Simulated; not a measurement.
# Angle-resolved view of the (110) face of fcc Al (8-atom slab), part 2 of 3

Aim: the bands that angle-resolved photoemission would see on the (110) face of fcc Al (8-atom slab), and the vacuum level.

From the literature, measured:
- Work function, clean Al(110): 4.28 eV (quoted literature experimental value). Quoted in “Microstructure, Corrosion and Mechanical Properties of TiC Particles/Al-5Mg Composite Fillers for Tungsten Arc Welding of 5083 Aluminum Alloy”, 2019, pmc:6766326.

DFT, PBEsol, plane-wave PAW, scalar-relativistic; PAW set soft_1.

So far, work function, upper face (eV): step 3 (relaxing the atoms) 4.18.

## Step 4: Layer-resolved bands, DOS and potential (continued)

Peaks of A(k,E) at the labelled points: for each region the eleven nearest the zero at most, each over 6 % of that point's highest, and the highest may be left out; weight and spread sum the levels within three half widths or 0.3 eV, so near peaks share levels. Peaks of the spectral function, the first 40 of 88 rows:

```
point  weight on  E (eV)  A (1/eV)  weight near the peak  rms spread of levels (eV)
    X      total   -6.74      3.34                     2                          0
    X      total   -5.08     3.293                     2                          0
    X      total    -3.2     3.272                     2                          0
    X      total    -1.1     3.258                     2                          0
    X      total    1.16     3.241                     2                          0
    X        top   -6.74     1.017                 0.611                          0
    X        top   -5.08     0.838                 0.506                          0
    X        top    -3.2     0.909                 0.555                          0
    X        top    -1.1     1.008                 0.619                          0
    X        top    1.16     1.025                 0.632                          0
    X     middle   -6.74     1.137                 0.689                          0
    X     middle   -5.08     1.277                 0.783                          0
    X     middle    -3.2     0.815                 0.494                          0
    X     middle    -1.1     0.941                 0.578                          0
    X     middle    1.16     0.886                 0.548                          0
    Γ      total   -5.32     1.658                     1                          0
    Γ      total   -3.32     1.836                     1                          0
    Γ      total   -2.62     2.004                     1                          0
    Γ      total      -2     2.146                     1                          0
    Γ      total   -1.28     3.933                     3                      0.166
    Γ      total   -0.62      2.43                     2                      0.182
    Γ      total    0.42     2.527                     2                      0.143
    Γ      total    0.64     2.654                     3                      0.272
    Γ      total       1     2.266                     2                      0.189
    Γ      total    2.32     2.371                     3                      0.234
    Γ        top   -3.32     0.578                 0.334                          0
    Γ        top   -2.62     0.306                 0.116                          0
    Γ        top      -2     0.592                 0.296                          0
    Γ        top   -1.28     0.929                 0.755                      0.173
    Γ        top   -0.96     0.824                 1.032                      0.293
    Γ        top   -0.62     0.675                 0.588                      0.182
    Γ        top     0.4     0.763                 0.572                      0.141
    Γ        top    0.62     0.718                 0.879                      0.283
    Γ        top    1.02     0.666                 0.546                      0.187
    Γ        top    2.34     0.605                 0.841                      0.235
    Γ     middle   -7.28     0.649                 0.402                          0
    Γ     middle   -5.32     0.401                 0.237                          0
    Γ     middle   -3.32     0.537                  0.27                          0
    Γ     middle   -2.62     1.051                 0.592                          0
    Γ     middle      -2     0.518                 0.175                          0
```

The DOS has structure finer than the step of the table below, so its rows give means over 0.5 eV, whole bins alone (the curve runs from -12.6 to 2.17 eV). Peaks (eV: height): total -4.33: 3.63, -2.92: 4.24, -1.23: 3.93, -0.62: 3.84, -0.12: 4.03, 1.07: 4.96, 2.08: 4.90; Al 3p -2.92: 2.90, -1.82: 2.55, -1.23: 2.70, -0.62: 2.61, -0.12: 2.66, 1.07: 3.41, 2.08: 3.20; Al 3s -4.33: 1.29, -2.92: 1.27, -1.23: 1.10, -0.82: 1.12, -0.12: 1.18, 1.07: 1.23, 2.08: 1.24.

The DOS by E, zero at the Fermi level; means over each step; values in states/eV/cell:

| E (eV) | total | Al 3p | Al 3s |
| --- | --- | --- | --- |
| -11.5 | 0 | 0 | 1.3e-6 |
| -11.0 | 0.0703 | 0.0134 | 0.0568 |
| -10.5 | 0.476 | 0.156 | 0.319 |
| -10.0 | 0.840 | 0.397 | 0.443 |
| -9.5 | 0.971 | 0.537 | 0.433 |
| -9.0 | 1.13 | 0.666 | 0.462 |
| -8.5 | 1.67 | 1.03 | 0.632 |
| -8.0 | 1.41 | 0.894 | 0.508 |
| -7.5 | 1.65 | 1.08 | 0.568 |
| -7.0 | 1.86 | 1.20 | 0.659 |
| -6.5 | 2.19 | 1.42 | 0.755 |
| -6.0 | 1.88 | 1.24 | 0.635 |
| -5.5 | 2.28 | 1.49 | 0.783 |
| -5.0 | 2.45 | 1.56 | 0.872 |
| -4.5 | 2.85 | 1.81 | 1.01 |
| -4.0 | 2.26 | 1.43 | 0.801 |
| -3.5 | 2.69 | 1.84 | 0.822 |
| -3.0 | 3.53 | 2.41 | 1.07 |
| -2.5 | 3.12 | 2.33 | 0.742 |
| -2.0 | 3.09 | 2.30 | 0.740 |
| -1.5 | 2.85 | 2.08 | 0.703 |
| -1.0 | 3.48 | 2.35 | 1.01 |
| -0.5 | 3.34 | 2.22 | 0.992 |
| 0.0 | 3.86 | 2.54 | 1.12 |
| 0.5 | 3.21 | 2.05 | 0.973 |
| 1.0 | 4.30 | 2.87 | 1.16 |
| 1.5 | 3.68 | 2.53 | 0.901 |

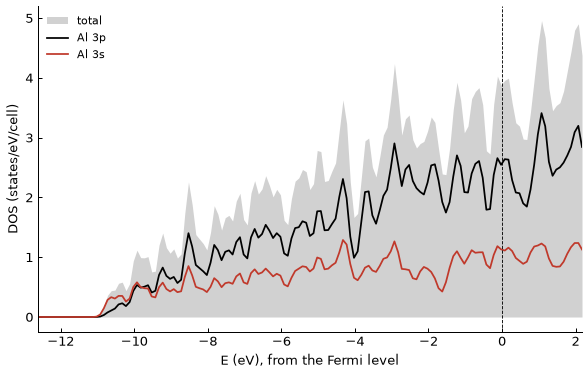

DOS, plotted against E.

Sums over each group's atoms; a table of it gives point samples, which can step over narrow peaks. Table of DOS of the group by E, zero at the Fermi level; 7 of 10 lines; values in states/eV:

```
E (eV)  other layers: Al 3p  middle: Al 3p  other layers: Al 3s  layer 2: Al 3p  layer 3: Al 3p  layer 1: Al 3p  middle: Al 3s
   -12                    0              0                    0               0               0               0              0
   -11              0.00167         6.0e-4              0.00622          6.3e-4          4.5e-4          5.9e-4        0.00857
   -10                0.134          0.185                0.188          0.0396          0.0616          0.0323          0.133
    -9                0.234          0.199                0.173          0.0768           0.112          0.0454          0.110
    -8                0.305          0.193                0.172           0.106           0.137          0.0628          0.117
    -7                0.385          0.279                0.230           0.169           0.149          0.0659          0.124
    -6                0.411          0.402                0.250           0.161           0.166          0.0837          0.129
    -5                0.602          0.516                0.368           0.263           0.211           0.129          0.224
    -4                0.419          0.283                0.279           0.161           0.135           0.124          0.129
    -3                 1.01          0.592                0.450           0.332           0.330           0.352          0.256
    -2                0.877          0.598                0.298           0.262           0.283           0.331          0.188
    -1                0.840          0.473                0.342           0.237           0.229           0.374          0.273
     0                 1.01          0.571                0.424           0.275           0.316           0.415          0.273
     1                 1.26          0.603                0.472           0.377           0.320           0.562          0.258
     2                 1.21          0.676                0.422           0.338           0.341           0.532          0.379
```

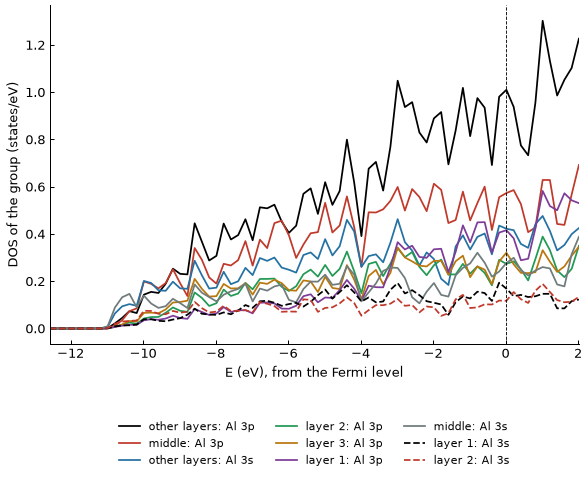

DOS of the group against E.

This run's widths, added to any smearing of the DOS itself: Gaussian 0.35 eV, Lorentzian 0.2 eV plus 0.08 an eV of depth. Intensity against binding energy, zero at the Fermi level; values in % of the maximum within 13 eV:

```
binding energy (eV)  21.2 eV  150 eV  1486.7 eV  5414.7 eV  8047.8 eV
                 -1     4.43    4.39       4.43       4.43       4.43
                  0     57.6    57.2       57.5       57.5       57.6
                  1     97.2    98.1       97.0       96.7       96.7
                  2     79.6    87.1       78.1       75.5       75.2
                  3     94.6    94.4       94.3       94.0       94.0
                  4     82.0    76.0       82.7       84.1       84.3
                  5     79.8    72.6       80.7       82.4       82.7
                  6     66.0    60.5       66.7       68.0       68.1
                  7     60.1    54.4       60.9       62.3       62.5
                  8     49.9    44.1       50.8       52.3       52.5
                  9     42.0    35.2       43.2       45.1       45.3
                 10     30.7    23.4       32.2       34.3       34.5
                 11     12.8    9.28       13.5       14.5       14.7
                 12        -    3.40       4.53       4.80       4.83
```

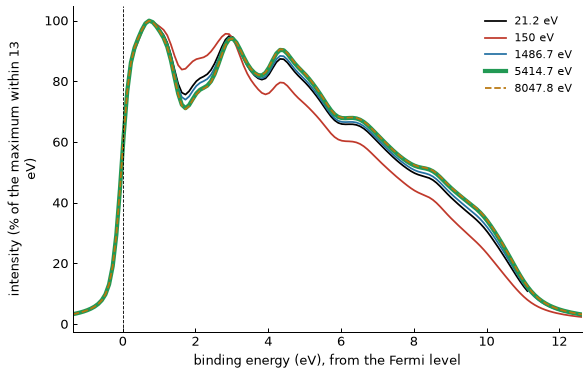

Intensity, plotted against binding energy.

Maxima picked by a test of local sharpness, so broad peaks and shoulders can be missing; peaks within 0.45 eV of a curve's cut are left out. Valence peaks, by row:

| photon energy (eV) | binding energy (eV) | height (% of the maximum within 13 eV) | main shell | its share (%) |
| --- | --- | --- | --- | --- |
| 21.2 | 4.35 | 87.48 | Al 3s | 82.98 |
| 21.2 | 2.95 | 95.02 | Al 3s | 78.91 |
| 21.2 | 0.75 | 100 | Al 3s | 79.16 |
| 150 | 4.35 | 79.68 | Al 3p | 50.16 |
| 150 | 2.85 | 95.77 | Al 3p | 57.76 |
| 150 | 0.75 | 100 | Al 3p | 57.08 |
| 1487 | 4.35 | 88.48 | Al 3s | 88.17 |
| 1487 | 2.95 | 94.53 | Al 3s | 85.16 |
| 1487 | 0.75 | 100 | Al 3s | 85.51 |
| 5415 | 4.35 | 90.45 | Al 3s | 97.17 |
| 5415 | 3 | 94.21 | Al 3s | 96.41 |
| 5415 | 0.75 | 100 | Al 3s | 96.46 |
| 8048 | 4.35 | 90.68 | Al 3s | 98.19 |
| 8048 | 3 | 94.18 | Al 3s | 97.7 |
| 8048 | 0.75 | 100 | Al 3s | 97.74 |

The planar mean, electrostatic potential oscillates, so the rows of the table below give means over windows of 1.45 Å about each position, cut where the curve ends. Its maxima inside the range that stand out by 2 % of the span (Å: eV): 9.4: -3.08, 10.8: -2.90, 12.3: -2.97, 13.7: -2.97, 15.2: -2.90, 16.6: -3.08. Its minima: 8.7: -5.93, 10.1: -4.84, 11.6: -5.02, 13.0: -5.17, 14.5: -5.02, 15.9: -4.84, 17.3: -5.93.

From the Fermi level. The planar mean, electrostatic potential by z; means over each step:

| z (Å) | planar mean, electrostatic potential (eV) |
| --- | --- |
| 0.72 | 4.18 |
| 2.17 | 4.18 |
| 3.62 | 4.18 |
| 5.07 | 4.15 |
| 6.52 | 2.94 |
| 7.97 | -3.10 |
| 9.42 | -4.26 |
| 10.87 | -3.95 |
| 12.32 | -4.07 |
| 13.77 | -4.06 |
| 15.22 | -3.94 |
| 16.67 | -4.31 |
| 18.12 | -2.77 |
| 19.57 | 3.14 |
| 21.02 | 4.15 |
| 22.47 | 4.18 |
| 23.92 | 4.18 |
| 25.37 | 4.18 |

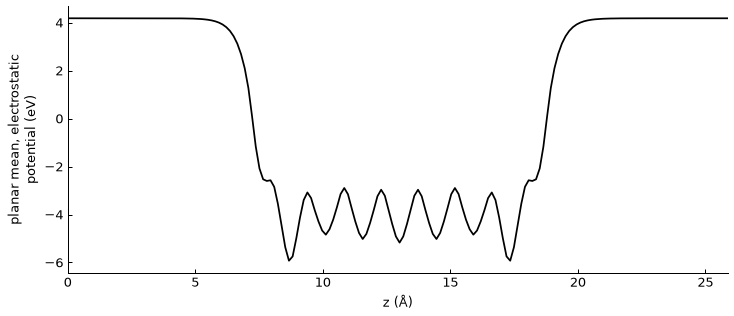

Planar mean, electrostatic potential, plotted against z.

The intensity has structure finer than the step of the table below, so its rows give means over 1 eV, whole bins alone (the curve runs from -12.6 to 1.38 eV). Peaks (eV: height): Al K-beta -2.6: 100.0; Al K-beta, E along x -1.8: 98.3; Al K-beta, E along y -2.0: 103; Al K-beta, E along z -0.7: 123; Al L2,3 -4.3: 88.3, -2.9: 92.3, -0.7: 99.1.

Shapes are the site's partial DOS without matrix elements, which overweights lines from ligand s bands. Intensity against emission energy less the core level's binding energy, zero at the Fermi level; means over each step; values in % of the unpolarised maximum:

| emission energy less the core level's binding energy (eV) | Al K-beta | Al K-beta, E along x | Al K-beta, E along y | Al K-beta, E along z | Al L2,3 |
| --- | --- | --- | --- | --- | --- |
| -12 | 3.39 | 3.42 | 3.55 | 3.21 | 3.63 |
| -11 | 7.40 | 7.45 | 7.69 | 7.05 | 13.1 |
| -10 | 17.6 | 17.9 | 18.4 | 16.6 | 31.6 |
| -9 | 30.4 | 31.0 | 31.9 | 28.4 | 41.9 |
| -8 | 41.4 | 42.7 | 44.3 | 37.3 | 48.2 |
| -7 | 51.7 | 52.2 | 54.8 | 48.0 | 57.2 |
| -6 | 59.3 | 60.6 | 64.9 | 52.4 | 62.7 |
| -5 | 68.4 | 68.0 | 75.2 | 62.1 | 76.0 |
| -4 | 76.0 | 76.0 | 86.0 | 66.0 | 78.6 |
| -3 | 94.1 | 91.1 | 97.9 | 93.3 | 83.2 |
| -2 | 98.1 | 95.7 | 100 | 98.0 | 65.4 |
| -1 | 97.8 | 93.3 | 84.5 | 115 | 90.1 |
| 0 | 55.1 | 52.9 | 44.3 | 64.8 | 50.1 |

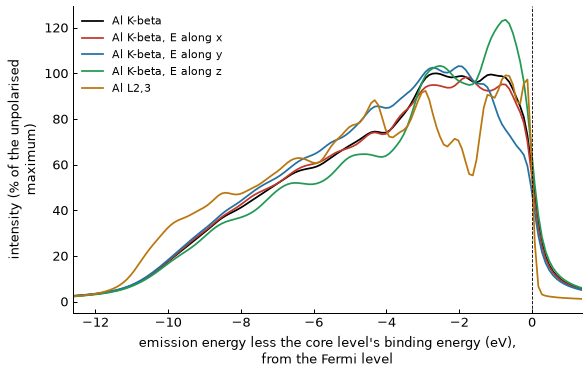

Intensity against emission energy less the core level's binding energy.

Shapes are the site's partial DOS without matrix elements, which overweights lines from ligand s bands. Emission peaks, by row:

```csv
line,energy (eV),height (%)
Al K-beta,-4.3,74.48
Al K-beta,-2.65,100
Al K-beta,-1.95,98.85
Al K-beta,-1.15,99.51
"Al K-beta, E along x",-4.35,74.11
"Al K-beta, E along x",-2.7,94.89
"Al K-beta, E along x",-1.8,98.36
"Al K-beta, E along x",-0.8,95.35
"Al K-beta, E along y",-4.25,85.66
"Al K-beta, E along y",-2.7,102.5
"Al K-beta, E along y",-2,103.3
"Al K-beta, E along z",-6.5,52.01
"Al K-beta, E along z",-4.6,64.59
"Al K-beta, E along z",-2.5,103.3
"Al K-beta, E along z",-0.75,123.6
"Al L2,3",-8.45,47.68
"Al L2,3",-6.4,62.91
"Al L2,3",-4.35,88.31
"Al L2,3",-2.95,92.68
"Al L2,3",-2.1,71.5
"Al L2,3",-1.2,91.06
"Al L2,3",-0.7,99.24
"Al L2,3",-0.15,100
```

The spectra weight each projected shell by its atomic cross section (Dirac–Hartree–Slater) and angular factor, for linear light with the analyser at 0° from the polarisation. Broadening, on top of any smearing of the DOS itself: a Gaussian of 0.35 eV and a Lorentzian of 0.2 eV plus 0.08 times the binding energy (full widths), Fermi edge at 20 K. Each atom is damped by exp[−depth/(λ cos θ)], θ = 30° from the normal, λ from the universal curve. Curves are cut 10 eV under the photon energy, above any shell that the free atom's threshold puts out of reach, or at the lower edge of the window: 11.2 eV at 21.2 eV, 12.7 eV at 150 eV, 12.7 eV at 1486.7 eV, 12.7 eV at 5414.7 eV and 12.7 eV at 8047.8 eV. Dipole terms alone, which is rough above 3 keV; no background, satellites or final-state effects.

Share of each shell in the spectrum's area (%), by photon energy:

```
shell  21.2 eV  150 eV  1486.7 eV  5414.7 eV  8047.8 eV
Al 3s     81.3    46.8       87.0       96.9       98.0
Al 3p     18.7    53.2       13.0        3.1        2.0
```

Regions along c: top from 15.9 to 22.0 Å, middle from 11.0 to 15.1 Å.

States with weight above 0.08 nearest the zero at X of the zone, within the window kept, -8.0 to 2.5 eV (levels that the program groups as degenerate share a row):

```
E (eV)  weight, total  weight, top  weight, middle
 -7.88           2.00         0.58            0.39
 -6.74           2.00         0.61            0.69
 -5.08           2.00         0.51            0.78
 -3.20           2.00         0.56            0.49
 -1.10           2.00         0.62            0.58
  1.15           2.00         0.63            0.55
```

States with weight above 0.08 nearest the zero at Γ of the zone, within the window kept, -8.0 to 2.5 eV (levels that the program groups as degenerate share a row):

| E (eV) | weight, total | weight, top | weight, middle |
| --- | --- | --- | --- |
| -2.63 | 1.00 | 0.12 | 0.59 |
| -2.00 | 1.00 | 0.30 | 0.17 |
| -1.30 | 1.00 | 0.11 | 0.61 |
| -1.30 | 1.00 | 0.34 | 0.25 |
| -0.95 | 1.00 | 0.31 | 0.35 |
| -0.58 | 1.00 | 0.28 | 0.20 |
| 0.37 | 1.00 | 0.33 | 0.26 |
| 0.66 | 1.00 | 0.24 | 0.41 |
| 1.04 | 1.00 | 0.31 | 0.27 |
| 2.29 | 1.00 | 0.24 | 0.43 |

States with weight above 0.08 nearest the zero at Y of the zone, within the window kept, -8.0 to 2.5 eV (levels that the program groups as degenerate share a row):

```csv
E (eV),"weight, total","weight, top","weight, middle"
-6.36,2.00,0.23,1.19
-5.69,2.00,0.58,0.37
-4.58,2.00,0.60,0.72
-2.96,2.00,0.53,0.74
-0.88,2.00,0.57,0.46
1.03,2.00,0.64,0.59
1.50,2.00,0.24,1.16
2.13,2.00,0.59,0.36
```

States with weight above 0.08 nearest the zero at S of the zone, within the window kept, -8.0 to 2.5 eV (levels that the program groups as degenerate share a row):

```csv
E (eV),"weight, total","weight, top","weight, middle"
-4.29,2.00,0.23,1.17
-4.10,2.00,0.27,1.13
-3.67,2.00,0.60,0.35
-3.40,2.00,0.55,0.44
-2.63,2.00,0.63,0.67
-2.26,2.00,0.51,0.82
-1.18,2.00,0.49,0.77
-0.35,2.00,0.60,0.66
1.14,2.00,0.49,0.60
1.16,2.00,0.70,0.29
```

The largest force component on a free atom is 0.045 eV/Å, a little over the usual target of 0.03 eV/Å. At the Fermi level the DOS is 3.89 states/eV a cell, and on the broadened curves Al 3p holds 66 % of the total there.

Measured cost: 6.5 s on 8 threads of Arm Neoverse V1, shared host (SCF, states at listed k-points and DOS, PBEsol, Al, 8 atoms, k-mesh 10×14×1, cutoff 420 eV).

(Part 2 of 3 ends here.)

[Logs are printed without paths, hosts, clocks, repeated set-up lines and the standing remarks that a program may print on its own settings, such as how far it seeks lower states.]

[Hosts, paths, dates, database ids (printed as entryN), source tags and the programs' standing remarks are cut or masked in the printed files.]

[Maps of the electrostatic potential energy from the program leave out the sawtooth potential of an applied field or a dipole correction, so their vacuum need not be flat; work functions include it.]
